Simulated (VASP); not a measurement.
# Core-hole spectrum of PbO2

Aim: an X-ray absorption edge of PbO2 by the supercell core-hole method. The cell has space group Fm-3m, a computed entry that need not be the common form of this compound. The start is a computed cell from the Materials Project.

Program: VASP 6.6.1. Level of theory: LDA; plane waves and PAW (O, Pb_d, O), in the first sound run; inputs show where later runs differ. Results are calculated unless marked as measured.

### Step 1. Set-up

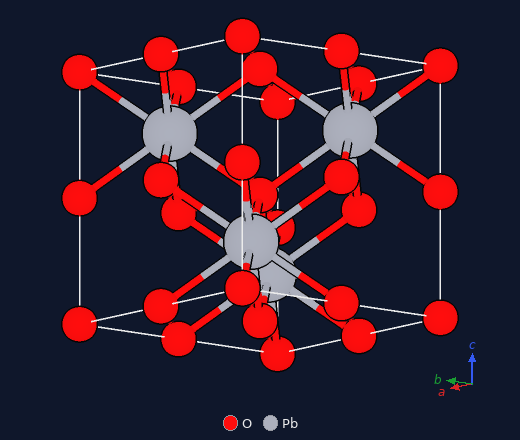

The starting structure, seen from a free direction (oxygen red, lead light grey). Bonds to atoms that aren't drawn are left out. Some periodic images of atoms are drawn too.

Coordinates:

```xyz
12
Lattice="0.0000 0.0000 5.4040 5.4040 0.0000 0.0000 0.0000 5.4040 0.0000" Properties=species:S:1:pos:R:3 pbc="T T T"
O     4.0530    4.0530    4.0530
Pb    0.0000    0.0000    0.0000
Pb    2.7020    2.7020    0.0000
Pb    2.7020    0.0000    2.7020
Pb    0.0000    2.7020    2.7020
O     1.3510    1.3510    4.0530
O     1.3510    4.0530    1.3510
O     4.0530    1.3510    1.3510
O     1.3510    1.3510    1.3510
O     4.0530    4.0530    1.3510
O     4.0530    1.3510    4.0530
O     1.3510    4.0530    4.0530
```

### Step 2. Supercell without a hole

The cell without a hole gives, with ICORELEVEL = 1, the Kohn-Sham core levels of the initial state. It is a supercell, which puts a hole 5.4 Å from its nearest image.

File INCAR:

```
SYSTEM = PbO2
PREC = Accurate
ENCUT = 400
EDIFF = 1E-05
NELM = 100
ISMEAR = 0
SIGMA = 0.05
LREAL = .FALSE.
ALGO = Normal
GGA = CA
NBANDS = 64
LWAVE = .FALSE.
LCHARG = .FALSE.
KPAR = 2
NCORE = 4
ICORELEVEL = 1
```

File POSCAR:

```
PbO2
1.0
    0.0000000000      0.0000000000      5.4039840000
    5.4039840000      0.0000000000      0.0000000000
    0.0000000000      5.4039840000      0.0000000000
O Pb O
1 4 7
Direct
    0.7500000000      0.7500000000      0.7500000000
    0.0000000000      0.0000000000      0.0000000000
    0.0000000000      0.5000000000      0.5000000000
    0.5000000000      0.5000000000      0.0000000000
    0.5000000000      0.0000000000      0.5000000000
    0.7500000000      0.2500000000      0.2500000000
    0.2500000000      0.2500000000      0.7500000000
    0.2500000000      0.7500000000      0.2500000000
    0.2500000000      0.2500000000      0.2500000000
    0.2500000000      0.7500000000      0.7500000000
    0.7500000000      0.7500000000      0.2500000000
    0.7500000000      0.2500000000      0.7500000000
```

File KPOINTS:

```
Automatic mesh
0
Gamma
3 3 3
0 0 0
```

PAW data sets: O, Pb_d and O (PBE family, release 64).

The run is started by

```bash
mpirun -np 8 vasp_std
```

What it wrote:

```text
[banner, memory and clock lines left out]
running    8 mpi-ranks, on    1 nodes
 distrk:  each k-point on    4 cores,    2 groups
 distr:  one band on    4 cores,    1 groups

 POSCAR found type information on POSCAR O PbO
 POSCAR found :  3 types and      12 ions
|                                                                             |
|               ----> ADVICE to this user running VASP <----                  |
|                                                                             |
|     You enforced a specific xc type in the INCAR file but a different       |
|     [... a line on the potential file left out ...]
|     I HOPE YOU KNOW WHAT YOU ARE DOING!                                     |
|                                                                             |

 LDA part: xc-table for (Slater(with rela. corr.)+CA(PZ))
 , standard interpolation
 POSCAR, INCAR and KPOINTS ok, starting setup
 FFT: planning ... GRIDC
 FFT: planning ... GRID_SOFT
 FFT: planning ... GRID
 WAVECAR not read
 entering main loop
       N       E                     dE             d eps       ncg     rms          rms(c)
DAV:   1     0.142258650624E+04    0.14226E+04   -0.42444E+04   512   0.169E+03
DAV:   2     0.168077900466E+03   -0.12545E+04   -0.12002E+04   576   0.533E+02
DAV:   3    -0.674225583338E+02   -0.23550E+03   -0.22783E+03   672   0.253E+02
DAV:   4    -0.818900906202E+02   -0.14468E+02   -0.14362E+02   680   0.684E+01
DAV:   5    -0.821738023034E+02   -0.28371E+00   -0.28348E+00   632   0.944E+00    0.167E+01
DAV:   6    -0.726172605579E+02    0.95565E+01   -0.35842E+01   712   0.497E+01    0.552E+00
DAV:   7    -0.726136559907E+02    0.36046E-02   -0.32946E+00   552   0.872E+00    0.342E+00
DAV:   8    -0.725267258730E+02    0.86930E-01   -0.91167E-01   760   0.573E+00    0.159E+00
DAV:   9    -0.724719509331E+02    0.54775E-01   -0.21157E-01   728   0.398E+00    0.161E-01
DAV:  10    -0.724742008033E+02   -0.22499E-02   -0.23979E-02   584   0.636E-01    0.139E-01
DAV:  11    -0.724741361202E+02    0.64683E-04   -0.12938E-03   704   0.427E-01    0.375E-02
DAV:  12    -0.724741543747E+02   -0.18254E-04   -0.24669E-04   688   0.977E-02    0.206E-02
DAV:  13    -0.724741550312E+02   -0.65656E-06   -0.31418E-05   408   0.676E-02
   1 F= -.72474155E+02 E0= -.72471746E+02  d E =-.481817E-02
```

Elapsed: 3 s, on 8 MPI ranks of AMD EPYC 9R45, shared host; peak memory 0.91 GiB; 19 s of CPU time.

Lines that name or quote the potential files are left out of all logs, and their timing lines are given in words.

Parts of OUTCAR (step 2):

```text
ion  position               nearest neighbor table
   1  0.750  0.750  0.750-   2 2.34   3 2.34   4 2.34   5 2.34
   2  0.000  0.000  0.000-   1 2.34   6 2.34   7 2.34   8 2.34   9 2.34  10 2.34  11 2.34  12 2.34
                             4 3.82   5 3.82   3 3.82   3 3.82   5 3.82   3 3.82   4 3.82   3 3.82
   3  0.000  0.500  0.500-   1 2.34   6 2.34   7 2.34   8 2.34   9 2.34  10 2.34  11 2.34  12 2.34
                             4 3.82   5 3.82   2 3.82   2 3.82   4 3.82   2 3.82   5 3.82   2 3.82
   4  0.500  0.500  0.000-   1 2.34   6 2.34   7 2.34   8 2.34   9 2.34  10 2.34  11 2.34  12 2.34
                             3 3.82   5 3.82   2 3.82   3 3.82   5 3.82   2 3.82   5 3.82   5 3.82
   5  0.500  0.000  0.500-   1 2.34   6 2.34   7 2.34   8 2.34   9 2.34  10 2.34  11 2.34  12 2.34
                             3 3.82   4 3.82   2 3.82   2 3.82   4 3.82   3 3.82   4 3.82   4 3.82
   6  0.750  0.250  0.250-   2 2.34   3 2.34   4 2.34   5 2.34
   7  0.250  0.250  0.750-   2 2.34   3 2.34   4 2.34   5 2.34
   8  0.250  0.750  0.250-   2 2.34   3 2.34   4 2.34   5 2.34
   9  0.250  0.250  0.250-   2 2.34   3 2.34   4 2.34   5 2.34
  10  0.250  0.750  0.750-   2 2.34   3 2.34   4 2.34   5 2.34
  11  0.750  0.750  0.250-   2 2.34   3 2.34   4 2.34   5 2.34
  12  0.750  0.250  0.750-   2 2.34   3 2.34   4 2.34   5 2.34

  LATTYP: Found a simple cubic cell.
 ALAT       =     5.4039840000

 Subroutine GETGRP returns: Found 24 space group operations
 (whereof  6 operations were pure point group operations)

The static configuration has the point symmetry C_3v.
 The point group associated with its full space group is T_d .

 Found      4 irreducible k-points:

   k-points           NKPTS =      4   k-points in BZ     NKDIM =      4   number of bands    NBANDS=     64

   dimension x,y,z NGX =    36 NGY =   36 NGZ =   36
   dimension x,y,z NGXF=    72 NGYF=   72 NGZF=   72

   ENCUT  =  400.0 eV  29.40 Ry    5.42 a.u.   8.81  8.81  8.81*2*pi/ulx,y,z

   NELECT =     104.0000    total number of electrons

 k-points in reciprocal lattice and weights: Automatic mesh
   0.00000000  0.00000000  0.00000000       0.037
   0.33333333  0.00000000  0.00000000       0.222
   0.33333333  0.33333333  0.00000000       0.444
   0.33333333  0.33333333  0.33333333       0.296

 the core state eigenenergies are
   1-  1s   -499.7814
   2-  1s -88081.1446  2s -15742.5504  2p -13497.3149  3s  -3770.7885  3p  -3127.3254
       3d  -2472.3746  4s   -845.2823  4p   -634.4846  4d   -390.8663  4f   -121.8943
       5s   -133.0033  5p    -74.6840
   3-  1s -88081.1446  2s -15742.5504  2p -13497.3149  3s  -3770.7885  3p  -3127.3254
       3d  -2472.3746  4s   -845.2823  4p   -634.4846  4d   -390.8663  4f   -121.8943
       5s   -133.0033  5p    -74.6840
   4-  1s -88081.1446  2s -15742.5504  2p -13497.3149  3s  -3770.7885  3p  -3127.3254
       3d  -2472.3746  4s   -845.2823  4p   -634.4846  4d   -390.8663  4f   -121.8943
       5s   -133.0033  5p    -74.6840
   5-  1s -88081.1446  2s -15742.5504  2p -13497.3149  3s  -3770.7885  3p  -3127.3254
       3d  -2472.3746  4s   -845.2823  4p   -634.4846  4d   -390.8663  4f   -121.8943
       5s   -133.0033  5p    -74.6840
   6-  1s   -499.7826
   7-  1s   -499.7826
   8-  1s   -499.7826
   9-  1s   -499.7790
  10-  1s   -499.7835
  11-  1s   -499.7835
  12-  1s   -499.7835

 E-fermi :   5.3133

 k-point     1 :       0.0000    0.0000    0.0000
  band No.  band energies     occupation
    ...
     49       5.1347      2.00000
     50       5.1347      2.00000
     51       5.1353      2.00000
     52       5.1353      2.00000
     53       5.1353      2.00000
     54       6.8466      0.00000
     55       6.8466      0.00000
     56       6.8466      0.00000
     57      11.3198      0.00000
     58      11.3198      0.00000
    ...

 k-point     2 :       0.3333    0.0000    0.0000
  band No.  band energies     occupation
    ...
     48       4.9037      2.00000
     49       4.9260      2.00000
     50       4.9260      2.00000
     51       5.2644      1.83333
     52       5.2644      1.83333
     53       5.5534      0.00000
     54       6.6621      0.00000
     55       7.2983      0.00000
     56       7.2983      0.00000
     57      10.5704      0.00000
    ...

 k-point     3 :       0.3333    0.3333    0.0000
  band No.  band energies     occupation
    ...
     48       4.5571      2.00000
     49       4.6260      2.00000
     50       4.9591      2.00000
     51       4.9597      2.00000
     52       5.0062      2.00000
     53       6.6005      0.00000
     54       7.2420      0.00000
     55       7.2421      0.00000
     56       7.5017      0.00000
     57      11.5283      0.00000
    ...

  Total      -15.6135657    -15.6135657    -15.6135657     -0.0000000     -0.0000000     -0.0000000
  in kB     -158.5150546   -158.5150546   -158.5150546     -0.0000000     -0.0000000     -0.0000000
  external PRESSURE =    -158.5150546 kB  Pullay stress =       0.0000000 kB

  energy-cutoff  :      400.00
  volume of cell :      157.81
      direct lattice vectors                 reciprocal lattice vectors
     0.000000000  0.000000000  5.403984000     0.000000000  0.000000000  0.185048660
     5.403984000  0.000000000  0.000000000     0.185048660  0.000000000  0.000000000
     0.000000000  5.403984000  0.000000000     0.000000000  0.185048660  0.000000000

 POSITION                                       TOTAL-FORCE (eV/Angst)
 -----------------------------------------------------------------------------------
      4.05299      4.05299      4.05299         0.000000      0.000000      0.000000
      0.00000      0.00000      0.00000        -0.000105     -0.000105     -0.000105
      2.70199      2.70199      0.00000         0.000105      0.000105     -0.000105
      2.70199      0.00000      2.70199         0.000105     -0.000105      0.000105
      0.00000      2.70199      2.70199        -0.000105      0.000105      0.000105
      1.35100      1.35100      4.05299         0.000000      0.000000      0.000000
      1.35100      4.05299      1.35100         0.000000     -0.000000      0.000000
      4.05299      1.35100      1.35100         0.000000     -0.000000      0.000000
      1.35100      1.35100      1.35100         0.000000      0.000000      0.000000
      4.05299      4.05299      1.35100         0.000000     -0.000000      0.000000
      4.05299      1.35100      4.05299         0.000000     -0.000000      0.000000
      1.35100      4.05299      4.05299         0.000000     -0.000000      0.000000
 -----------------------------------------------------------------------------------
    total drift:                                0.000000      0.000000      0.000000

  FREE ENERGIE OF THE ION-ELECTRON SYSTEM (eV)
  ---------------------------------------------------
  free  energy   TOTEN  =       -72.4741550312 eV

  energy  without entropy=      -72.4693368605  energy(sigma->0) =      -72.47174595

[... 1 further part left out ...]
```

The k-mesh is coarse for a metal. These are scalar-relativistic Kohn-Sham levels of the ground state, with no core hole, so they are not binding energies. The PAW data sets were made with PBE, though LDA sets exist; this is a small mismatch.

Numbers from this step:

* free energy (TOTEN): -72.4742 eV
* energy at zero smearing: -72.4717 eV
* Fermi energy: 5.313 eV
* pressure: -15.85 GPa

The two shallowest core shells, for the first atom of each element alone. Core levels, by row:

```
atom  shell  level below the Fermi level (eV)
  O1     1s                             505.1
 Pb2     4f                             127.2
 Pb2     5p                                80
  O9     1s                             505.1
```

(Continued in part 2 of 3.)

[Lines on the potential files, build, host, timing and source positions are cut from VASP's logs without a mark.]

[Logs are printed without paths, hosts, clocks, repeated set-up lines and the standing remarks that a program may print on its own settings, such as how far it seeks lower states.]

[Hosts, paths, dates, database ids (printed as entryN), source tags and the programs' standing remarks are cut or masked in the printed files.]
